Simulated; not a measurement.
**Two runs on TiAl**

System: TiAl (2 atoms in the cell).
Method of the first run: DFT r2SCAN, scalar-relativistic, plane waves, PAW, no spin polarisation.

The structure derives from a Materials Project entry. Text and figures count atoms from 1; the logs count them from 0 in places.

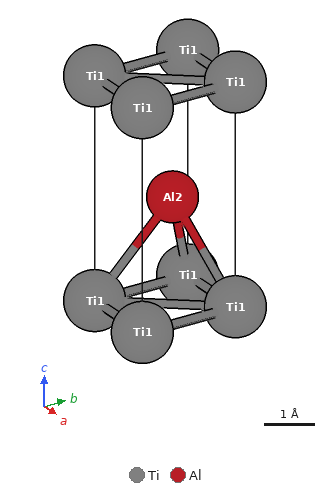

Fig. 1: The input geometry (ball-and-stick view of the cell of the calculation, seen slightly off an axis; atoms are numbered from 1 in the order of the input). An atom can appear more than once, as a periodic image.

## Input, the first run
```yaml
crystal:
  lattice:
    - [2.8685970537, 0.0, 0.0]
    - [-1.4342985268, 2.4842779217, 0.0]
    - [0.0, 0.0, 4.6338675686]
  atoms:
    - { symbol: Ti, position: [0.0, 0.0, 0.0243285865] }
    - { symbol: Al, position: [0.3333333333, 0.6666666667, 0.4568395089] }
basis:
  ecutwfc: 500
kpoints:
  mp_grid: { grid: [24, 24, 14] }
hamiltonian:
  xc: r2scan
scf:
  occupations: { method: gaussian, width: 0.15 }
output:
  forces: true
  stress: true
  eigenvalues: true
```

Command:
```bash
dft run input.yaml --threads 2 --pin off --max-ram 5120MiB --backend cpu --events-out ev --progress --plain --runs-dir out
```

Hardware: 2 threads of Intel Xeon @ 2.50GHz (Skylake/Cascade Lake), 32 GiB of memory available, shared host.

## Output, shortened to warnings, some set-up lines, iterations and results (the first run)
```
Basis set: ecut = 500 eV, 833 PW (Γ), exchange–correlation on 96×96×144 points (64 copies of the dense FFT grid, shifted against one another)
Symmetry: 6 space group operations
k-points: 776 of 8064 (time reversal used)
Initial density: superposition of atomic densities (neutral atoms: chi_scale 0, normalization atom), corrected by the library's trained network
[...]
SCF iter   1: F=—  HF=-3044.933233 eV  |F-HF|=—  |Δ(HF+E_count)|=         —  Δρ=1.68e-2  dr2=1.33e-1  dr2_τ=1.63e-2  ethr=1.77e-3  ⟨swp⟩=5.1  Hψ=47577  notcnv=0
SCF iter   2: F=—  HF=-3044.946053 eV  |F-HF|=—  |Δ(HF+E_count)|=   1.28e-2  Δρ=3.54e-3  dr2=3.41e-3  dr2_τ=1.61e-3  ethr=8.87e-4  ⟨swp⟩=3.0  Hψ=23445  notcnv=0  defer=108
SCF iter   3: F=—  HF=-3044.946991 eV  |F-HF|=—  |Δ(HF+E_count)|=   9.38e-4  Δρ=1.89e-3  dr2=8.03e-4  dr2_τ=9.60e-5  ethr=2.28e-5  ⟨swp⟩=2.2  Hψ=11414  notcnv=0  defer=108
SCF iter   4: F=—  HF=-3044.947552 eV  |F-HF|=—  |Δ(HF+E_count)|=   5.62e-4  Δρ=7.13e-4  dr2=4.47e-4  dr2_τ=1.07e-5  ethr=5.35e-6  ⟨swp⟩=2.5  Hψ=13951  notcnv=0  defer=108
SCF iter   5: F=—  HF=-3044.947475 eV  |F-HF|=—  |Δ(HF+E_count)|=   7.74e-5  Δρ=1.69e-4  dr2=1.04e-5  dr2_τ=6.83e-7  ethr=2.98e-6  ⟨swp⟩=2.0  Hψ=11643  notcnv=0  defer=108
SCF iter   6: F=—  HF=-3044.947476 eV  |F-HF|=—  |Δ(HF+E_count)|=   7.21e-7  Δρ=6.11e-5  dr2=2.23e-6  dr2_τ=1.26e-7  ethr=6.91e-8  ⟨swp⟩=2.3  Hψ=12976  notcnv=0  defer=108
SCF iter   7: F=-3044.947475 eV  HF=-3044.947475 eV  |F-HF|=2.48e-8  |Δ(HF+E_count)|=   2.39e-7  Δρ=1.69e-5  dr2=7.30e-8  dr2_τ=8.22e-9  ethr=6.67e-10  ⟨swp⟩=3.6  Hψ=32259  …
SCF 1 converged in 7 iterations: F = -3044.947475 eV  dr2 = 7.30e-8
SCF converged after 7 iterations
Free energy (F): -3044.947475 eV
Harris-Foulkes:  -3044.947475 eV  (|F-HF|=2.48e-8)
Internal energy: -3044.919141 eV  (E = F + TS)
E sigma→0 (E₀):  -3044.933308 eV
Entropy (-TS):   -0.028334 eV (-14.167 meV/atom)
Fermi energy:    10.499175 eV
--- Per-component energies (eV) ---
  E_band       = -182.633065
  E_kinetic    = 297.404843
  E_local      = -1161.570842  (includes V_loc(G=0)·N_el)
  E_nonlocal   = 17.653558
  E_hartree    = 501.208151
  E_xc         = -130.216089
  E_vxc        = -164.775290  (∫ρ·V_xc dr)
  E_paw        = -1530.350499  (= ΣΔE_a)
  E_vpaw       = -184.147617  (= ΣTr[D̂ρ^β])
  E_aug_tail   = 0.000089  (compensation charges beyond the density's cutoff)
  E_vtau       = 10.395808  (kinetic-family band-sum trace: ∫τ·v_τ [+ j·A + Jᵃ·Aᵃ] dr)
  E_ewald      = -1038.734787
  E_core_change = -0.313565  (= ΣΔE_core)
  E_smearing   = -0.028334  (= −TS)
  E_closure    = 0.000000  (closes the sum)
  Σ components = -3044.947475   (vs F -3044.947475, Δ=0.00e0)
--- Forces (eV/Å), atoms counted from 1 ---
  atom   1  Ti    -0.00000000     0.00000000    -2.60910349
  atom   2  Al     0.00000000     0.00000000     2.60908320
  max |Σ_I F_I| component: 2.03e-5 eV/Å
--- Stress (GPa, compression-positive) ---
        3.317688      -0.000000      -0.000000
       -0.000000       3.317688      -0.000000
       -0.000000      -0.000000       8.333745
  P = ⅓ Tr σ = 4.9897 GPa (49.897 kbar)
```

For the second run the input was changed thus:
```diff
-    - { symbol: Ti, position: [0.0, 0.0, 0.0243285865] }
-    - { symbol: Al, position: [0.3333333333, 0.6666666667, 0.4568395089] }
+    - { symbol: Ti, position: [0.0, 0.0, -0.0030410733] }
+    - { symbol: Al, position: [0.3333333333, 0.6666666667, 0.5053950614] }
```

Predict how the results change.

With the same functional and potentials, the second run lies 193.9 meV per atom lower. The pressure goes from 4.99 to 0.09 GPa. The largest force goes from 2.609 to 0.304 eV/Å. The number of SCF iterations is the same.

## Output, shortened to warnings, some set-up lines, iterations and results (the second run)
```
Basis set: ecut = 500 eV, 833 PW (Γ), exchange–correlation on 96×96×144 points (64 copies of the dense FFT grid, shifted against one another)
Symmetry: 6 space group operations
k-points: 776 of 8064 (time reversal used)
Initial density: superposition of atomic densities (neutral atoms: chi_scale 0, normalization atom), corrected by the library's trained network
[...]
SCF iter   1: F=—  HF=-3045.325399 eV  |F-HF|=—  |Δ(HF+E_count)|=         —  Δρ=1.77e-2  dr2=1.48e-1  dr2_τ=1.42e-2  ethr=1.77e-3  ⟨swp⟩=5.0  Hψ=47020  notcnv=0
SCF iter   2: F=—  HF=-3045.333951 eV  |F-HF|=—  |Δ(HF+E_count)|=   8.55e-3  Δρ=3.81e-3  dr2=3.27e-3  dr2_τ=1.78e-3  ethr=9.85e-4  ⟨swp⟩=3.0  Hψ=23240  notcnv=0  defer=140
SCF iter   3: F=—  HF=-3045.334715 eV  |F-HF|=—  |Δ(HF+E_count)|=   7.64e-4  Δρ=1.94e-3  dr2=6.67e-4  dr2_τ=1.04e-4  ethr=2.18e-5  ⟨swp⟩=2.0  Hψ=13157  notcnv=0  defer=140
SCF iter   4: F=—  HF=-3045.335254 eV  |F-HF|=—  |Δ(HF+E_count)|=   5.38e-4  Δρ=2.78e-4  dr2=3.01e-5  dr2_τ=2.01e-6  ethr=4.44e-6  ⟨swp⟩=2.9  Hψ=15086  notcnv=0  defer=140
SCF iter   5: F=—  HF=-3045.335264 eV  |F-HF|=—  |Δ(HF+E_count)|=   9.96e-6  Δρ=1.29e-4  dr2=1.85e-5  dr2_τ=2.81e-7  ethr=2.00e-7  ⟨swp⟩=2.1  Hψ=12612  notcnv=0  defer=140
SCF iter   6: F=—  HF=-3045.335259 eV  |F-HF|=—  |Δ(HF+E_count)|=   4.46e-6  Δρ=2.54e-5  dr2=3.62e-7  dr2_τ=1.75e-8  ethr=1.24e-7  ⟨swp⟩=2.0  Hψ=11214  notcnv=0  defer=140
SCF iter   7: F=-3045.335259 eV  HF=-3045.335259 eV  |F-HF|=4.34e-9  |Δ(HF+E_count)|=   3.06e-8  Δρ=4.66e-6  dr2=1.03e-8  dr2_τ=5.85e-10  ethr=6.67e-10  ⟨swp⟩=5.6  Hψ=40644  …
SCF 1 converged in 7 iterations: F = -3045.335259 eV  dr2 = 1.03e-8
SCF converged after 7 iterations
Free energy (F): -3045.335259 eV
Harris-Foulkes:  -3045.335259 eV  (|F-HF|=4.34e-9)
Internal energy: -3045.308154 eV  (E = F + TS)
E sigma→0 (E₀):  -3045.321707 eV
Entropy (-TS):   -0.027105 eV (-13.552 meV/atom)
Fermi energy:    10.524034 eV
--- Per-component energies (eV) ---
  E_band       = -182.399476
  E_kinetic    = 295.963020
  E_local      = -1143.929719  (includes V_loc(G=0)·N_el)
  E_nonlocal   = 17.146996
  E_hartree    = 492.990373
  E_xc         = -129.905666
  E_vxc        = -164.271056  (∫ρ·V_xc dr)
  E_paw        = -1529.986710  (= ΣΔE_a)
  E_vpaw       = -183.615201  (= ΣTr[D̂ρ^β])
  E_aug_tail   = 0.000089  (compensation charges beyond the density's cutoff)
  E_vtau       = 10.327487  (kinetic-family band-sum trace: ∫τ·v_τ [+ j·A + Jᵃ·Aᵃ] dr)
  E_ewald      = -1047.272973
  E_core_change = -0.313565  (= ΣΔE_core)
  E_smearing   = -0.027105  (= −TS)
  E_closure    = -0.000000  (closes the sum)
  Σ components = -3045.335259   (vs F -3045.335259, Δ=0.00e0)
--- Forces (eV/Å), atoms counted from 1 ---
  atom   1  Ti    -0.00000000     0.00000000     0.30359172
  atom   2  Al    -0.00000000     0.00000000    -0.30360695
  max |Σ_I F_I| component: 1.52e-5 eV/Å
--- Stress (GPa, compression-positive) ---
        0.130756      -0.000000      -0.000000
       -0.000000       0.130756       0.000000
       -0.000000       0.000000       0.003261
  P = ⅓ Tr σ = 0.0883 GPa (0.883 kbar)
```

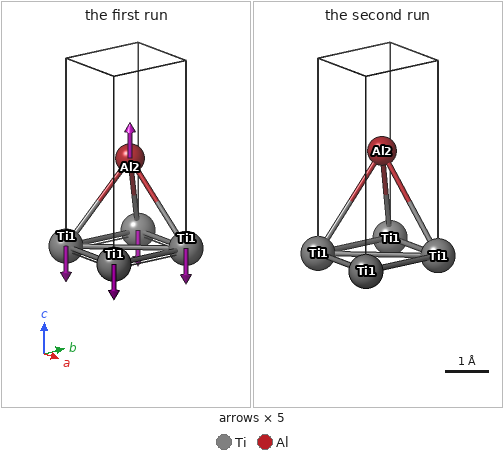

Fig. 2: The two input geometries at one scale (ball-and-stick view of the cell of the calculation, seen slightly off an axis). The pink arrows on the first give the shifts of the atoms relative to the cell, with their mean removed, magnified 5 times. The largest moves, 0.18 Å, are those of Ti1 and Al2. By element the largest moves are Ti 0.18 Å, Al 0.18 Å. (The mean shift of all atoms is removed.) The cell doesn't change. Among the contacts that change: Ti1–Al2 3.108 → 2.816 Å.

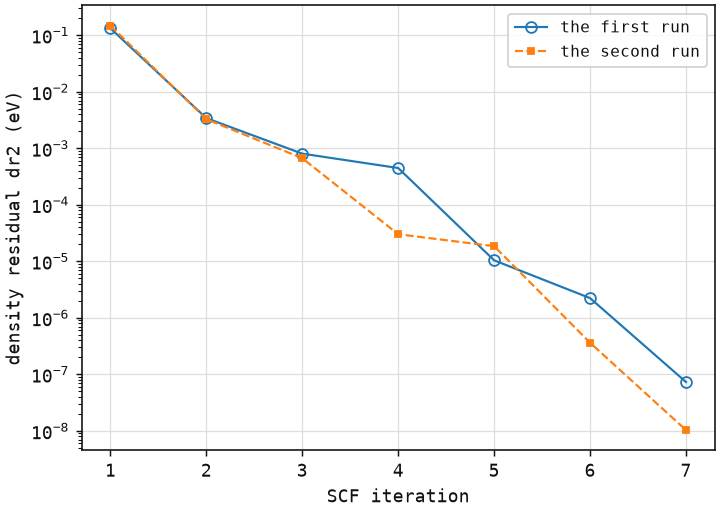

Fig. 3: Convergence of the two runs: density residual dr2 against the SCF iteration. The first run takes 7 iterations in all, and the second run takes 7.

## The two runs side by side

| quantity | the first run | the second run |
| --- | --- | --- |
| outcome | converged | converged |
| free energy per atom (eV) | −1522.4737 | −1522.6676 |
| energy per atom, smearing taken to zero (eV) | −1522.4667 | −1522.6609 |
| gap on the mesh (eV) | 0.00 | 0.00 |
| pressure (GPa) | 4.99 | 0.09 |
| largest force (eV/Å) | 2.609 | 0.304 |
| SCF iterations | 7 | 7 |
| irreducible k-points | 776 | 776 |
| plane waves at Γ | 833 | 833 |
| wall time (shared host) | 25 s | 26 s |
